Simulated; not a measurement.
**Magnetic state of Co2CuS4 (Carrollite) from several starts**

A self-consistent run ends on one state, which hangs on the start. Several orders of Co2CuS4 (Carrollite) are therefore started and their energies compared.

Program: an electronic-structure code. Level of theory: PBE with U = 3.5 eV on Co d and U = 6 eV on Cu d; plane-wave spin-polarised DFT, collinear, default PAW files, self-consistent single point. Results are calculated unless marked as measured.

## Step 1: Set-up

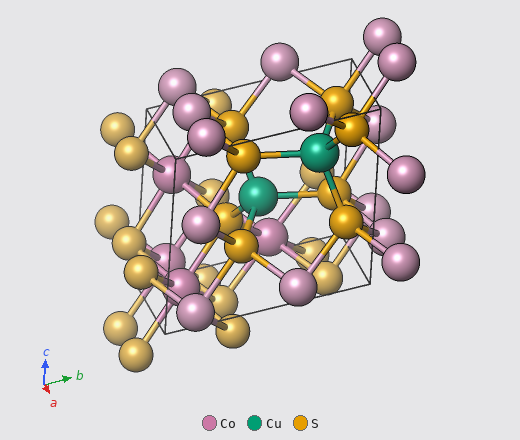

The cell as given, slightly off an axis (cobalt pink, copper teal, sulfur orange). Some periodic images of atoms are drawn too.

## Step 2: Order 1, typed as ferro ++++++

A self-consistent run from these starting moments shows which magnetic state they lead to.

All moments start parallel, the simplest order.

input.yaml

```yaml
crystal:
  lattice:
    - [0.0, 4.732, 4.732]
    - [4.732, 0.0, 4.732]
    - [4.732, 4.732, 0.0]
  atoms:
    - { symbol: Co, position: [0.125, 0.125, 0.125], spin: 3.0 }
    - { symbol: Co, position: [0.625, 0.125, 0.125], spin: 3.0 }
    - { symbol: Co, position: [0.125, 0.125, 0.625], spin: 3.0 }
    - { symbol: Co, position: [0.125, 0.625, 0.125], spin: 3.0 }
    - { symbol: Cu, position: [0.75, 0.75, 0.75], spin: 1.0 }
    - { symbol: Cu, position: [0.5, 0.5, 0.5], spin: 1.0 }
    - { symbol: S, position: [0.882, 0.882, 0.882] }
    - { symbol: S, position: [0.896, 0.368, 0.368] }
    - { symbol: S, position: [0.882, 0.882, 0.354] }
    - { symbol: S, position: [0.368, 0.896, 0.368] }
    - { symbol: S, position: [0.354, 0.882, 0.882] }
    - { symbol: S, position: [0.368, 0.368, 0.368] }
    - { symbol: S, position: [0.882, 0.354, 0.882] }
    - { symbol: S, position: [0.368, 0.368, 0.896] }
magnetization:
  spin_polarized: true
kpoints:
  mp_grid: { grid: [4, 4, 4] }
hamiltonian:
  xc: pbe
  hubbard:
    sites:
      - { species: Co, l: d, u_eff: 3.5 }
      - { species: Cu, l: d, u_eff: 6.0 }
scf:
  occupations: { method: fermi_dirac, width: 0.1 }
checkpoint:
  write: ground.run
  compress: false
  write_wavefunctions: false
  write_every: 100000
output:
  write_density: true
  write_potential: true
  elf: true
  volumetric_format: npy
```

Run with:

```console
> dft run input.yaml --threads 4 --pin off --max-ram 15360MiB --backend cpu --events-out ev --progress --plain --runs-dir out
```

Numbers of over 12 decimals in the logs are rounded to 6 here.

The program printed:

```text
Co: projections on atomic orbitals take those of the free atom [Ne] 3s2 3p6 3d7 4s2, of charge +0.00 (hamiltonian.pseudopotentials.projection_atoms); the dataset's partial waves leave at most 1.4e-6 of an orbital's norm unspanned inside its sphere
Cu: projections on atomic orbitals take those of the free atom [Ne] 3s2 3p6 3d10 4s1, of charge +0.00 (hamiltonian.pseudopotentials.projection_atoms); the dataset's partial waves leave at most 2.0e-6 of an orbital's norm unspanned inside its sphere
S: projections on atomic orbitals take those of the free atom [Ne] 3s2 3p4, of charge +0.00 (hamiltonian.pseudopotentials.projection_atoms); the dataset's partial waves leave at most 1.6e-7 of an orbital's norm unspanned inside its sphere
Engine: dft, aarch64-unknown-linux-gnu
Pseudopotentials: kind: paw
Pseudopotential: Co, paw, valence charge 17, recommended cutoff 420 eV (normal), Co.paw
Pseudopotential: Cu, paw, valence charge 19, recommended cutoff 420 eV (normal), Cu.paw
Pseudopotential: S, paw, valence charge 6, recommended cutoff 420 eV (normal), S.paw
Functional definition: PBE
  parameter kappa = 0.804
  parameter beta = 0.066725
  exchange = pbe_x(kappa = kappa, mu = beta*pi^2/3)
  correlation = pbe_c(beta = beta)
Crystal: 14 atoms, lattice volume = 211.916 Å³
Basis set: ecut = 420 eV, 4111 PW (Γ)
Bands: 101, of which v1, the nominal top of the filled ones, is band 77 counted from 1 (76 counted from 0)
Symmetry: 48 space group operations
Space group: Fd-3m (ITA 227), of the structure as read, at distance tolerance 6.0e-5 Å
Magnetic group: BNS 227.128 (UNI 1630), of the structure as read, at distance tolerance 6.0e-5 Å
k-points: 8 of 64
Non-local potential: Co, projectors of the file, l = 0: 3, l = 1: 2, l = 2: 3, l = 3: 1
Non-local potential: Cu, projectors of the file, l = 0: 3, l = 1: 2, l = 2: 3, l = 3: 1
Non-local potential: S, projectors of the file, l = 0: 2, l = 1: 2, l = 2: 2
PAW form: soft (Blöchl's): semilocal exchange-correlation on the pseudo side does not see the compensation charge
PAW one-centre angular grid: Co, 590 points (default); XC on 64 Gauss nodes
PAW one-centre angular grid: Cu, 590 points (default); XC on 64 Gauss nodes
PAW one-centre angular grid: S, 110 points (default); XC on 64 Gauss nodes
Initial density: superposition of atomic densities (chi_scale 0.1, normalization cell, long waves kept (reshape's long-wave potential 0.01 eV rms))
Starting moments: Σ|m| = 14 μB on 6 of 14 sites
Initial wavefunctions: pseudopotential atomic-orbital guess
Functional: x = pbe(κ = 0.804, μ = 0.219515), c = pbe(β = 0.066725)
SCF iter   1: F=—  HF=-40965.717607 eV  |F-HF|=—  |Δ(HF+E_count)|=         —  Δρ=1.89e-1 (↑1.19e-1 ↓1.89e-1)  dr2=1.42e2  dr2_m=1.80e1  M=6.061 μB ∫|m|=6.545 μB  β_m=0.30  ethr=3.10e-3  ⟨swp⟩=5.5  Hψ=6063  notcnv=0  defer=75
preconditioner: auto → Kerker (q_TF=auto, 2.587 Å⁻¹)  [metal: Δε(μ)=0.030 eV  Ē_g=10.052 eV  σ=0.100 eV  W_gap=0.07  n_scr=58 (ndim 8)  ℏωp=26.3 eV  f_vac=0.000  D(μ)=11.55/eV (n_scr^D=112)]
spin=Collinear: Kerker preconditioning applied to the charge; magnetization (m = ρ↑ − ρ↓) channel mixes plain (no charge-response kernel on spin).
SCF iter   2: F=—  HF=-40967.471718 eV  |F-HF|=—  |Δ(HF+E_count)|=    1.75e0  Δρ=1.25e-1 (↑6.92e-2 ↓1.25e-1)  dr2=4.15e1  dr2_m=3.58e0  M=9.944 μB ∫|m|=10.297 μB  β_m=0.30  ethr=3.10e-3  ⟨swp⟩=3.9  Hψ=4338  notcnv=0  defer=155
SCF iter   3: F=—  HF=-40962.189918 eV  |F-HF|=—  |Δ(HF+E_count)|=    5.28e0  Δρ=7.68e-2 (↑4.65e-2 ↓7.68e-2)  dr2=6.32e0  dr2_m=6.85e0  M=5.198 μB ∫|m|=6.949 μB  β_m=0.30  ethr=3.10e-3  ⟨swp⟩=3.0  Hψ=3448  notcnv=0  defer=154
SCF iter   4: F=—  HF=-40962.889616 eV  |F-HF|=—  |Δ(HF+E_count)|=   7.00e-1  Δρ=6.26e-2 (↑4.96e-2 ↓6.26e-2)  dr2=4.86e0  dr2_m=5.57e0  M=4.109 μB ∫|m|=6.540 μB  β_m=0.30  ethr=3.10e-3  ⟨swp⟩=2.1  Hψ=2540  notcnv=0  defer=157
SCF iter   5: F=—  HF=-40966.027374 eV  |F-HF|=—  |Δ(HF+E_count)|=    3.14e0  Δρ=7.18e-2 (↑5.89e-2 ↓7.18e-2)  dr2=3.26e1  dr2_m=6.60e-1  M=7.218 μB ∫|m|=8.772 μB  β_m=0.30  ethr=3.10e-3  ⟨swp⟩=3.2  Hψ=3081  notcnv=0  defer=157
SCF iter   6: F=—  HF=-40963.327765 eV  |F-HF|=—  |Δ(HF+E_count)|=    2.70e0  Δρ=3.87e-2 (↑3.87e-2 ↓3.55e-2)  dr2=1.41e-1  dr2_m=2.65e0  M=3.985 μB ∫|m|=6.852 μB  β_m=0.30  ethr=3.10e-3  ⟨swp⟩=2.9  Hψ=2781  notcnv=0  defer=162
SCF iter   7: F=—  HF=-40963.857971 eV  |F-HF|=—  |Δ(HF+E_count)|=   5.30e-1  Δρ=3.88e-2 (↑3.62e-2 ↓3.88e-2)  dr2=2.24e-1  dr2_m=2.66e0  M=3.087 μB ∫|m|=6.483 μB  β_m=0.30  ethr=9.16e-5  ⟨swp⟩=2.0  Hψ=3181  notcnv=0  defer=178
SCF iter   8: F=—  HF=-40964.318043 eV  |F-HF|=—  |Δ(HF+E_count)|=   4.60e-1  Δρ=3.91e-2 (↑3.91e-2 ↓3.43e-2)  dr2=7.64e-2  dr2_m=2.61e0  M=2.321 μB ∫|m|=6.074 μB  β_m=0.30  ethr=9.16e-5  ⟨swp⟩=2.0  Hψ=2450  notcnv=0  defer=178
SCF iter   9: F=—  HF=-40964.815760 eV  |F-HF|=—  |Δ(HF+E_count)|=   4.98e-1  Δρ=4.53e-2 (↑3.03e-2 ↓4.53e-2)  dr2=6.92e-1  dr2_m=2.72e0  M=1.498 μB ∫|m|=5.548 μB  β_m=0.30  ethr=4.96e-5  ⟨swp⟩=2.0  Hψ=2504  notcnv=0  defer=178
SCF iter  10: F=—  HF=-40965.196378 eV  |F-HF|=—  |Δ(HF+E_count)|=   3.81e-1  Δρ=3.87e-2 (↑2.88e-2 ↓3.87e-2)  dr2=3.26e-1  dr2_m=2.19e0  M=1.059 μB ∫|m|=5.193 μB  β_m=0.30  ethr=4.96e-5  ⟨swp⟩=1.5  Hψ=2107  notcnv=0  defer=178
[...]
spin-set hold released at iteration 12 (site moments contracting): the magnetisation degrees of freedom join the quasi-Newton model from the next iteration; the mixer history was flushed
[...]
SCF 1 converged in 27 iterations: F = -40966.408784 eV  dr2 = 4.80e-8
  greatest PAW one-centre occupation: 1.000 electrons in one spin orbital (limit 2), on the Co atom at site 2 (counted from 0), in its partial waves of l = 1
Symmetry: 1 space group operations
k-points: 36 of 64 (time reversal used)
[...]
preconditioner: auto → Kerker (q_TF=auto, 2.587 Å⁻¹)  [metal: Δε(μ)=0.057 eV  Ē_g=10.041 eV  σ=0.100 eV  W_gap=0.14  n_scr=58 (ndim 8)  ℏωp=26.3 eV  f_vac=0.000  D(μ)=11.33/eV (n_scr^D=112)]
spin=Collinear: Kerker preconditioning applied to the charge; magnetization (m = ρ↑ − ρ↓) channel mixes plain (no charge-response kernel on spin).
[...]
SCF iter  11: F=—  HF=-40966.253004 eV  |F-HF|=—  |Δ(HF+E_count)|=   8.25e-2  Δρ=1.44e-2 (↑8.02e-3 ↓1.44e-2)  dr2=1.95e-1  dr2_m=2.16e-1  M=-0.015 μB ∫|m|=2.883 μB  β_m=0.12  ethr=1.37e-4  ⟨swp⟩=2.1  Hψ=14226  notcnv=0  defer=735
SCF iter  12: F=—  HF=-40966.288187 eV  |F-HF|=—  |Δ(HF+E_count)|=   3.52e-2  Δρ=8.80e-3 (↑8.80e-3 ↓6.82e-3)  dr2=1.16e-2  dr2_m=1.15e-1  M=-0.080 μB ∫|m|=2.563 μB  β_m=0.27  ethr=1.26e-4  ⟨swp⟩=2.0  Hψ=7892  notcnv=0  defer=723
SCF iter  13: F=—  HF=-40966.364971 eV  |F-HF|=—  |Δ(HF+E_count)|=   7.68e-2  Δρ=4.51e-3 (↑4.51e-3 ↓3.88e-3)  dr2=8.92e-2  dr2_m=9.80e-3  M=-0.180 μB ∫|m|=1.740 μB  β_m=0.31  ethr=7.50e-6  ⟨swp⟩=2.0  Hψ=12749  notcnv=0  defer=723
SCF iter  14: F=—  HF=-40966.373663 eV  |F-HF|=—  |Δ(HF+E_count)|=   8.69e-3  Δρ=2.11e-3 (↑1.65e-3 ↓2.11e-3)  dr2=1.12e-2  dr2_m=4.33e-3  M=-0.171 μB ∫|m|=1.417 μB  β_m=0.65  ethr=7.50e-6  ⟨swp⟩=2.0  Hψ=13813  notcnv=0  defer=705
SCF iter  15: F=—  HF=-40966.393697 eV  |F-HF|=—  |Δ(HF+E_count)|=   2.00e-2  Δρ=3.17e-3 (↑2.59e-3 ↓3.17e-3)  dr2=4.73e-2  dr2_m=2.56e-3  M=-0.125 μB ∫|m|=1.064 μB  β_m=0.60  ethr=7.26e-6  ⟨swp⟩=2.0  Hψ=12451  notcnv=0  defer=705  recentre
SCF iter  16: F=—  HF=-40966.402285 eV  |F-HF|=—  |Δ(HF+E_count)|=   8.59e-3  Δρ=2.79e-3 (↑2.27e-3 ↓2.79e-3)  dr2=3.62e-2  dr2_m=1.06e-3  M=-0.093 μB ∫|m|=0.725 μB  β_m=0.50  ethr=7.26e-6  ⟨swp⟩=2.0  Hψ=12693  notcnv=0  defer=705
SCF iter  17: F=—  HF=-40966.406593 eV  |F-HF|=—  |Δ(HF+E_count)|=   4.31e-3  Δρ=1.56e-3 (↑1.37e-3 ↓1.56e-3)  dr2=1.11e-2  dr2_m=4.68e-4  M=-0.056 μB ∫|m|=0.429 μB  β_m=0.52  ethr=7.26e-6  ⟨swp⟩=2.0  Hψ=12370  notcnv=0  defer=705
SCF iter  18: F=—  HF=-40966.407757 eV  |F-HF|=—  |Δ(HF+E_count)|=   1.16e-3  Δρ=8.21e-4 (↑7.94e-4 ↓8.21e-4)  dr2=4.10e-3  dr2_m=1.66e-4  M=-0.036 μB ∫|m|=0.259 μB  β_m=0.76  ethr=7.19e-6  ⟨swp⟩=2.2  Hψ=9507  notcnv=0  defer=705
SCF iter  19: F=—  HF=-40966.408818 eV  |F-HF|=—  |Δ(HF+E_count)|=   1.06e-3  Δρ=7.22e-4 (↑7.22e-4 ↓5.45e-4)  dr2=2.67e-3  dr2_m=3.22e-5  M=-0.010 μB ∫|m|=0.090 μB  β_m=0.66  ethr=2.66e-6  ⟨swp⟩=2.0  Hψ=8781  notcnv=0  defer=705
SCF iter  20: F=—  HF=-40966.408772 eV  |F-HF|=—  |Δ(HF+E_count)|=   4.61e-5  Δρ=4.69e-4 (↑4.34e-4 ↓4.69e-4)  dr2=1.29e-3  dr2_m=2.00e-5  M=-0.009 μB ∫|m|=0.070 μB  β_m=0.52  ethr=1.73e-6  ⟨swp⟩=2.0  Hψ=8474  notcnv=0  defer=705
an SCF from ferromagnetic starting moments (3.00, 3.00, 3.00, 3.00, 1.00, 1.00, 0.00, 0.00, 0.00, 0.00, 0.00, 0.00, 0.00, 0.00 Bohr magnetons, atom by atom) was given up at its iteration 20, 0.01 meV above the state that the run had reached, since its moments had collapsed: that state stands; the SCF set out from the atoms and, under a Hubbard term, can stand on another filling of the shells than the run's state, so that by this SCF it is not known whether that order lies lower
WARN: the starting moments were not kept: the SCF closed with an absolute magnetisation of 1.2e-4 μB, where they sum to 14 μB in size (6 sites). That is at most 0.1 of that sum. Measured as dr2_m measures the in/out step, that magnetisation stands 1.8e-9 eV from none, at or under the dr2_threshold of 1.0e-7 eV: it is no larger than a step whose dr2_m would equal this threshold. The system may hold no moment; this SCF [...]
SCF converged after 27 iterations
Magnetization: 0.0000 μB (77.0000 up, 77.0000 down)
Absolute magnetization: 0.0001 μB (∫|ρ↑−ρ↓|, with the PAW one-centre terms)
Spin contamination: 0.0000 ħ² per cell (⟨S²⟩ above its minimum at these occupations)
Per-site moments (μB) at R_I (Å): [(-1.259735508632843e-5, 0.949435), (-1.259735508633401e-5, 0.949435), (-1.2597355086436891e-5, 0.949435), (-1.2597355086352476e-5, 0.949435), (2.7109420625307492e-6, 0.892551), (2.7109420616749296e-6, 0.892551), (5.471495795100726e-6, 0.892551), (5.471495795415277e-6, 0.892551), (5.471495795006494e-6, 0.892551), (5.471495795422281e-6, 0.892551), (5.4714957950176184e-6, 0.892551), (5.471495795275407e-6, 0.892551), (5.471495794949559e-6, 0.892551), (5.4714957955795435e-6, 0.892551)]
Free energy (F): -40966.408784 eV
Harris-Foulkes:  -40966.408784 eV  (|F-HF|=4.30e-8)
Internal energy: -40966.226902 eV  (E = F + TS)
E sigma→0 (E₀):  -40966.317843 eV
Entropy (-TS):   -0.181882 eV (-12.992 meV/atom)
Fermi energy:    10.021165 eV
--- Per-component energies (eV) ---
  E_band       = -2362.354752
  E_kinetic    = 3273.037885
  E_local      = -27517.977249  (includes V_loc(G=0)·N_el)
  E_nonlocal   = 2841.995490
  E_hartree    = 11898.147504
  E_xc         = -1591.265664
  E_vxc        = -1751.132936  (∫ρ·V_xc dr)
  E_hubbard    = 9.670265  (on-site DFT+U / exact-exchange correction)
  E_vhub       = -93.648047  (the Hubbard potential's part of the band-sum identity)
  E_paw        = -14197.112372  (= ΣΔE_a)
  E_vpaw       = -2910.905862  (= ΣTr[D̂ρ^β])
  E_aug_tail   = 0.000860  (compensation charges beyond the density's cutoff)
  E_ewald      = -15682.723622
  E_smearing   = -0.181882  (= −TS)
  E_closure    = -0.000000  (closes the sum)
  Σ components = -40966.408784   (vs F -40966.408784, Δ=0.00e0)
--- Band table (eV; the first three rows and the last of 16) ---
  k-point 0 ↑: bands = [... 73 lower, 8.5639, 8.5639, 10.6034, 10.6034, 10.6034, 12.4042, 12.4042, 12.4042, ... 20 higher]
  k-point 1 ↑: bands = [... 73 lower, 8.7997, 8.7997, 9.8238, 10.4252, 10.4252, 11.9683, 11.9795, 11.9795, ... 20 higher]
  k-point 2 ↑: bands = [... 73 lower, 9.1719, 9.4181, 9.4181, 9.8987, 9.8987, 11.5194, 11.7021, 11.7021, ... 20 higher]
  k-point 7 ↓: bands = [... 73 lower, 8.9174, 9.4452, 9.4452, 9.7320, 9.7320, 11.2276, 11.2276, 11.5904, ... 20 higher]
Occupation matrices written to <dir>
```

Run time: 96 s. Hardware: 4 threads of Arm Neoverse V2, shared host; peak memory 1.6 GiB; 6.2 min of CPU time.

The column dr2 measures how far the density is from self-consistency, as an energy; F and HF (Harris–Foulkes) agree once it is small.

The site moment vanishes on all atoms.

The run ends non-magnetic by the rule used here (no moment over 0.15 μB; the largest is 0.000).

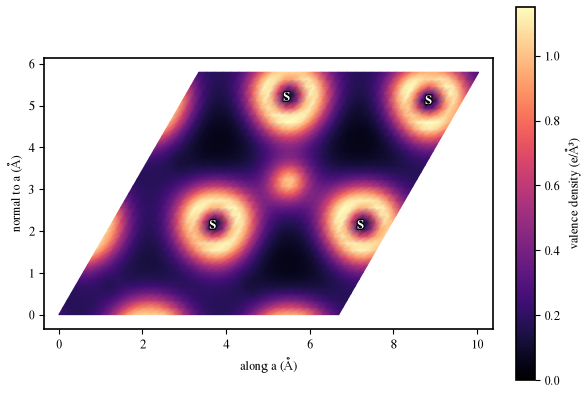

Valence density in the ac plane at fractional y = 0.354, with atoms of S within 0.2 Å of it. It is the smooth field of the valence electrons, not physical close to the nuclei.

[end of part 1 of 2]

[Logs and program files are shortened in this print: banners, set-up blocks, solver, clock and traceback lines can be left out without a mark of their own.]

[Logs are printed without paths, hosts, clocks, repeated set-up lines and the standing remarks that a program may print on its own settings, such as how far it seeks lower states.]

[Hosts, paths, dates, database ids (printed as entryN), source tags and the programs' standing remarks are cut or masked in the printed files.]

[Where a cell is said to come from a database of computed structures, the database is the Materials Project.]
